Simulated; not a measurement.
# Which axis? Three views of Rb₃IO

Rb₃IO, hexagonal, space group P6₃/mmc (No. 194); a = 7.895 Å and c = 19.723 Å. This is the relaxed structure, by r²SCAN.

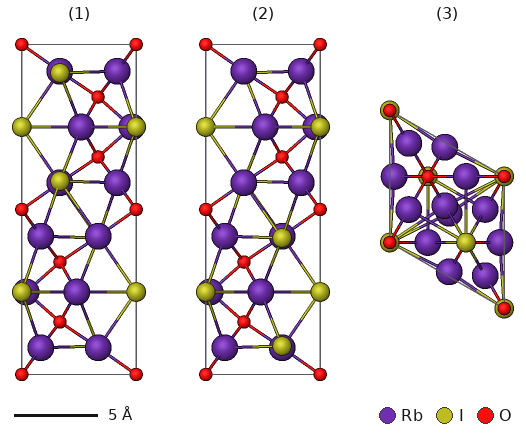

## Questions

1. Which panel looks down c?

## Answers

1. Panel (3). Down c the outline of a hexagonal cell is a rhombus with angles of 60° and 120°, 7.90 Å on a side. The other two show rectangles of 6.84 by 19.72 Å, since a and b make an angle of 120° and so one of them is seen foreshortened.

Atoms that lie behind one another merge in such a view: the 46 balls drawn show at 30 places down a, 30 places down b and 18 places down c.

The structure is taken as given: this run doesn't tell whether it is the form that the compound takes at room conditions.

The run (cell relaxation, r2SCAN, Rb3IO, 30 atoms, k-mesh 4×4×2, cutoff 500 eV) took 6 min on 4 threads of Arm Neoverse V1, shared host.
